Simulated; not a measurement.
**C4H8F2O: one molecule under many settings**

How do the results and run time of C4H8F2O respond when the settings are drawn wide?

Computed with an electronic-structure code, Gaussian basis. Level: the settings change from run to run.

## Step 1: The molecule

The geometry comes from an earlier relaxation with PBE0-D4 in a triple-zeta def2 set; it is a stationary point, not always the lowest conformer.

15 atoms, charge 0, spin multiplicity 1.

Atoms are counted from 1 here; the program's logs count them from 0.

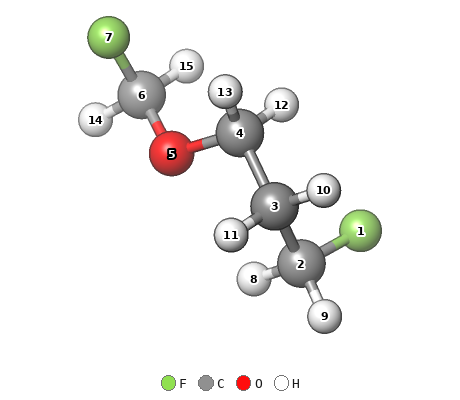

The geometry (fluorine green, carbon grey, oxygen red, hydrogen white); atoms are numbered from 1 in the order of the file.

## Step 2: B97M-V/def2-SVPD

This run has multiplicity 3, density fitting with cc-pVTZ-jkfit, high accuracy.

Contents of in.yaml:

```yaml
crystal:
  periodic: [false, false, false]
  atoms:
    - {symbol: F, position_ang: [-2.078797, 0.012639, -1.445104]}
    - {symbol: C, position_ang: [-1.837778, 0.728547, -0.280718]}
    - {symbol: C, position_ang: [-1.182759, -0.161930, 0.744379]}
    - {symbol: C, position_ang: [0.167787, -0.677921, 0.308394]}
    - {symbol: O, position_ang: [1.044547, 0.430342, 0.163390]}
    - {symbol: C, position_ang: [2.231391, 0.134230, -0.437513]}
    - {symbol: F, position_ang: [3.038169, -0.623159, 0.392468]}
    - {symbol: H, position_ang: [-1.194046, 1.572688, -0.540012]}
    - {symbol: H, position_ang: [-2.798868, 1.104638, 0.080387]}
    - {symbol: H, position_ang: [-1.835183, -1.014045, 0.956523]}
    - {symbol: H, position_ang: [-1.072027, 0.403472, 1.675287]}
    - {symbol: H, position_ang: [0.085006, -1.205927, -0.650499]}
    - {symbol: H, position_ang: [0.569353, -1.375141, 1.049977]}
    - {symbol: H, position_ang: [2.748129, 1.075418, -0.633081]}
    - {symbol: H, position_ang: [2.093276, -0.454447, -1.354479]}
basis:
  gaussian: {orbitals: def2-SVPD, fitting: {mean_field: cc-pVTZ-jkfit}}
magnetization: {spin_polarized: true, initial_magnetization: 2}
hamiltonian: {xc: {name: B97M-V}}
accuracy: high
output: {forces: true}
```

The run is started by

```sh
> dft run in.yaml --threads 4 --pin off --events-out ev --progress --plain --max-ram 11315MiB
```

Output (excerpt; [...] marks lines left out):

```text
Functional definition: B97M-V
  name "B97M-V"
  cite "Mardirossian & Head-Gordon, J. Chem. Phys. 142, 074111 (2015) doi:10.1063/1.4907719"
  cite "Becke, J. Chem. Phys. 107, 8554 (1997) doi:10.1063/1.475007"
  cite "Vydrov & Van Voorhis, J. Chem. Phys. 133, 244103 (2010) doi:10.1063/1.3521275"
  # Of w^i u^j: cxij and so on, Table III.
[...]
  gx(w, u) = cx00 + cx01*u + cx02*u^2 + (cx10 + cx11*u)*w
  gss(w, u) = css00 + css02*u^2 + css10*w + (css32*w^3 + css42*w^4)*u^2
  gos(w, u) = cos00 + cos01*u + cos03*u^3 + cos10*w + cos32*w^3*u^2
[...]
      + integral(e_c_pw_mod_opposite_spin*gos(b97_w_opposite, b97_u_opposite)) + vv10(b, c)
793 factors; integrals over basis functions are off by at most 2.4e-1 eV
[...]
mean field -11740.13870583 eV, -431.4421396872 hartree, gradient 9.4e-8 eV, S^2 2.003287; 10 other end points of the search recorded, 0 dependent functions left out
[...]
reference -11740.13871256 eV, -431.4421399348 hartree; 30, 28 occupied and 183, 185 virtual orbitals, 793 factors
Total energy: -11740.13871256 eV, -431.4421399348 hartree
Atom 0 at    -2.078797     0.012639    -1.445104 Å, force     0.025923     0.215229     0.167877 eV/Å
Atom 1 at    -1.837778     0.728547    -0.280718 Å, force    -0.682524    -0.308267    -0.164730 eV/Å
Atom 2 at    -1.182759    -0.161930     0.744379 Å, force     1.082192    -0.444715    -0.191481 eV/Å
Atom 3 at     0.167787    -0.677921     0.308394 Å, force    -2.081531     2.193691     0.397043 eV/Å
Atom 4 at     1.044547     0.430342     0.163390 Å, force    -1.369716    -1.238097     0.086392 eV/Å
Atom 5 at     2.231391     0.134230    -0.437513 Å, force     2.857543     0.100162    -0.237382 eV/Å
Atom 6 at     3.038169    -0.623159     0.392468 Å, force    -0.610364     0.167302    -0.204674 eV/Å
Atom 7 at    -1.194046     1.572688    -0.540012 Å, force     0.459651     0.171095    -0.049268 eV/Å
Atom 8 at    -2.798868     1.104638     0.080387 Å, force    -0.264640     0.036035    -0.026885 eV/Å
Atom 9 at    -1.835183    -1.014045     0.956523 Å, force    -0.168723    -0.179392    -0.038498 eV/Å
Atom 10 at    -1.072027     0.403472     1.675287 Å, force    -0.007912     0.221328     0.140278 eV/Å
Atom 11 at     0.085006    -1.205927    -0.650499 Å, force     0.428186    -0.320653    -0.355398 eV/Å
Atom 12 at     0.569353    -1.375141     1.049977 Å, force     0.770968    -0.713236     0.638515 eV/Å
Atom 13 at     2.748129     1.075418    -0.633081 Å, force    -0.041235     0.089012     0.032704 eV/Å
Atom 14 at     2.093276    -0.454447    -1.354479 Å, force    -0.397819     0.010506    -0.194495 eV/Å
Dipole moment:    -0.008621     0.095674     0.117414 e Å
```

Wall time 2.1 min (4 threads of Arm Neoverse V2, shared host); peak memory 1.5 GiB.

Largest force 3.050 eV/Å, dipole 0.73 D, ⟨S²⟩ 2.003.

## Step 3: PBE0-DH/def2-mTZVPP

Set apart from the defaults: charge -1, multiplicity 2, a point charge of 0.50 e beside it, high accuracy.

Changes to in.yaml since step 2:

```diff
@@ -19,6 +19,6 @@
 basis:
-  gaussian: {orbitals: def2-SVPD, fitting: {mean_field: cc-pVTZ-jkfit}}
-magnetization: {spin_polarized: true, initial_magnetization: 2}
-hamiltonian: {xc: {name: B97M-V}}
+  gaussian: {orbitals: def2-mTZVPP, point_charges: [{charge: 0.50, position_ang: [5.741, 0.616, 0.252]}]}
+total_charge: -1
+magnetization: {spin_polarized: true, initial_magnetization: 1}
+hamiltonian: {xc: {name: PBE0-DH}}
 accuracy: high
-output: {forces: true}
```

Same command.

Output (excerpt; [...] marks lines left out):

```text
Functional definition: PBE0-DH
  name "PBE0-DH"
  cite "Brémond & Adamo, J. Chem. Phys. 135, 024106 (2011) doi:10.1063/1.3604569"
  cite "Perdew, Burke & Ernzerhof, Phys. Rev. Lett. 77, 3865 (1996) doi:10.1103/PhysRevLett.77.3865"
[...]
4180 factors; integrals over basis functions are off by at most 3.9e-8 eV
[...]
mean field -11742.96923258 eV, -431.5461596269 hartree, gradient 8.5e-8 eV, S^2 0.751589; 6 other end points of the search recorded, 0 dependent functions left out
7 core orbitals not correlated: weight in the atoms' cores, before any rotation towards them, 1.000 or more for the frozen orbitals, at most 0.000 for the correlated occupied ones
reference -11742.96923471 eV, -431.5461597050 hartree; 23, 22 occupied and 158, 159 virtual orbitals, 4180 factors
second order -41.44481778 eV of doubles, -0.00000000 eV of singles
Total energy: -11748.14983693 eV, -431.7365433251 hartree
```

Run time: 33 s. Hardware: 4 threads of Arm Neoverse V2, shared host; peak memory 1.5 GiB.

⟨S²⟩ 0.752.

## Step 4: wPBEh/def2-TZVPP

Options: a grid of angular degree 23.

Changes to in.yaml since step 3:

```diff
@@ -19,6 +19,3 @@
 basis:
-  gaussian: {orbitals: def2-mTZVPP, point_charges: [{charge: 0.50, position_ang: [5.741, 0.616, 0.252]}]}
-total_charge: -1
-magnetization: {spin_polarized: true, initial_magnetization: 1}
-hamiltonian: {xc: {name: PBE0-DH}}
-accuracy: high
+  gaussian: {orbitals: def2-TZVPP, final_grid: {core_spheres: 8, valence_spheres: 7, degree: 23}}
+hamiltonian: {xc: {name: wPBEh}}
```

Launched as before.

Output (excerpt; [...] marks lines left out):

```text
Functional definition: wPBEh
  name "wPBEh"
  cite "Heyd, Scuseria & Ernzerhof, J. Chem. Phys. 118, 8207 (2003) doi:10.1063/1.1564060"
  cite "Krukau, Vydrov, Izmaylov & Scuseria, J. Chem. Phys. 125, 224106 (2006) doi:10.1063/1.2404663"
  cite "Heyd & Scuseria, J. Chem. Phys. 120, 7274 (2004) doi:10.1063/1.1668634"
  cite "Ernzerhof & Perdew, J. Chem. Phys. 109, 3313 (1998) doi:10.1063/1.476928"
  cite "Perdew, Burke & Ernzerhof, Phys. Rev. Lett. 77, 3865 (1996) doi:10.1103/PhysRevLett.77.3865"
  parent pbe
[...]
1655 factors; their error is unknown
127 factors; integrals over basis functions are off by at most 2.4e-7 eV
[...]
mean field -11752.54397205 eV, -431.8980248122 hartree, gradient 6.4e-5 eV, S^2 0.000000; 0 other end points of the search recorded, 0 dependent functions left out
reference -11752.54400440 eV, -431.8980260012 hartree; 29, 29 occupied and 300, 300 virtual orbitals, 1655 factors
Total energy: -11752.54400440 eV, -431.8980260012 hartree
```

Wall time 2.9 s (4 threads of Arm Neoverse V2, shared host); peak memory 0.82 GiB.

## Step 5: wB97/x2c-TZVPPall

This run has atoms shaken by 0.08 Å, density fitting with cc-pVTZ-jkfit, a point charge of 2.00 e beside it.

Contents of in.yaml:

```yaml
crystal:
  periodic: [false, false, false]
  atoms:
    - {symbol: F, position_ang: [-2.033159, -0.118614, -1.367800]}
    - {symbol: C, position_ang: [-1.858128, 0.606166, -0.327249]}
    - {symbol: C, position_ang: [-1.009096, 0.002412, 0.799577]}
    - {symbol: C, position_ang: [0.172931, -0.593570, 0.242486]}
    - {symbol: O, position_ang: [0.990733, 0.533447, 0.146566]}
    - {symbol: C, position_ang: [2.280644, 0.148108, -0.377456]}
    - {symbol: F, position_ang: [3.003459, -0.591706, 0.446030]}
    - {symbol: H, position_ang: [-1.250020, 1.613931, -0.424150]}
    - {symbol: H, position_ang: [-2.707845, 1.064601, 0.048067]}
    - {symbol: H, position_ang: [-1.713592, -0.993779, 0.890722]}
    - {symbol: H, position_ang: [-1.126321, 0.386186, 1.755867]}
    - {symbol: H, position_ang: [0.046265, -1.225044, -0.520819]}
    - {symbol: H, position_ang: [0.607941, -1.348969, 1.057843]}
    - {symbol: H, position_ang: [2.754434, 1.099111, -0.653026]}
    - {symbol: H, position_ang: [1.922425, -0.602629, -1.340349]}
basis:
  gaussian: {orbitals: x2c-TZVPPall, fitting: {mean_field: cc-pVTZ-jkfit}, point_charges: [{charge: 2.00, position_ang: [5.894, 0.793, -0.686]}]}
hamiltonian: {xc: {name: wB97}}
```

Same command.

Output (excerpt; [...] marks lines left out):

```text
Functional definition: wB97
  name "wB97"
  cite "Chai & Head-Gordon, J. Chem. Phys. 128, 084106 (2008) doi:10.1063/1.2834918"
  cite "Becke, J. Chem. Phys. 107, 8554 (1997) doi:10.1063/1.475007"
[...]
  # The coefficients of nought are those of the uniform gas.
[...]
      + integral(e_c_pw_opposite_spin*poly(b97_u_opposite, 1, cos1, cos2, cos3, cos4))
793 factors; integrals over basis functions are off by at most 8.3e-1 eV
793 factors; integrals over basis functions are off by at most 1.6e-6 eV
[...]
mean field -11767.66199963 eV, -432.4536020788 hartree, gradient 1.9e-5 eV, S^2 0.000000; 0 other end points of the search recorded, 0 dependent functions left out
reference -11767.66198858 eV, -432.4536016724 hartree; 29, 29 occupied and 300, 300 virtual orbitals, 793 factors
Total energy: -11767.66198858 eV, -432.4536016724 hartree
Relativity: scalar
```

Wall time 7.5 s (4 threads of Arm Neoverse V2, shared host); peak memory 1.1 GiB.

## Step 6: wB97X/ANO-RCC-VTZP

Options: high accuracy, the search for lower states set to full.

Contents of in.yaml:

```yaml
crystal:
  periodic: [false, false, false]
  atoms:
    - {symbol: F, position_ang: [-2.078797, 0.012639, -1.445104]}
    - {symbol: C, position_ang: [-1.837778, 0.728547, -0.280718]}
    - {symbol: C, position_ang: [-1.182759, -0.161930, 0.744379]}
    - {symbol: C, position_ang: [0.167787, -0.677921, 0.308394]}
    - {symbol: O, position_ang: [1.044547, 0.430342, 0.163390]}
    - {symbol: C, position_ang: [2.231391, 0.134230, -0.437513]}
    - {symbol: F, position_ang: [3.038169, -0.623159, 0.392468]}
    - {symbol: H, position_ang: [-1.194046, 1.572688, -0.540012]}
    - {symbol: H, position_ang: [-2.798868, 1.104638, 0.080387]}
    - {symbol: H, position_ang: [-1.835183, -1.014045, 0.956523]}
    - {symbol: H, position_ang: [-1.072027, 0.403472, 1.675287]}
    - {symbol: H, position_ang: [0.085006, -1.205927, -0.650499]}
    - {symbol: H, position_ang: [0.569353, -1.375141, 1.049977]}
    - {symbol: H, position_ang: [2.748129, 1.075418, -0.633081]}
    - {symbol: H, position_ang: [2.093276, -0.454447, -1.354479]}
basis:
  gaussian: {orbitals: ANO-RCC-VTZP}
hamiltonian: {xc: {name: wB97X}}
accuracy: high
scf: {lower_state_search: full}
```

Launched as before.

Output (excerpt; [...] marks lines left out):

```text
Functional definition: wB97X
  name "wB97X"
  cite "Chai & Head-Gordon, J. Chem. Phys. 128, 084106 (2008) doi:10.1063/1.2834918"
  cite "Becke, J. Chem. Phys. 107, 8554 (1997) doi:10.1063/1.475007"
[...]
  # The coefficients of nought are those of the uniform gas.
[...]
      + exact_x_lr(omega)
[...]
      + integral(e_c_pw_opposite_spin*poly(b97_u_opposite, 1, cos1, cos2, cos3, cos4))
6320 factors; integrals over basis functions are off by at most 3.0e-9 eV
778 factors; integrals over basis functions are off by at most 1.5e-9 eV
[...]
mean field -11769.64583721 eV, -432.5265067651 hartree, gradient 7.8e-8 eV, S^2 0.000000; 0 other end points of the search recorded, 0 dependent functions left out
reference -11769.64582886 eV, -432.5265064582 hartree; 29, 29 occupied and 293, 293 virtual orbitals, 6320 factors
Total energy: -11769.64582886 eV, -432.5265064582 hartree
Relativity: scalar
```

Run time: 2.5 min. Hardware: 4 threads of Arm Neoverse V2, shared host; peak memory 5.4 GiB.

(Part 1 of 2 ends here.)
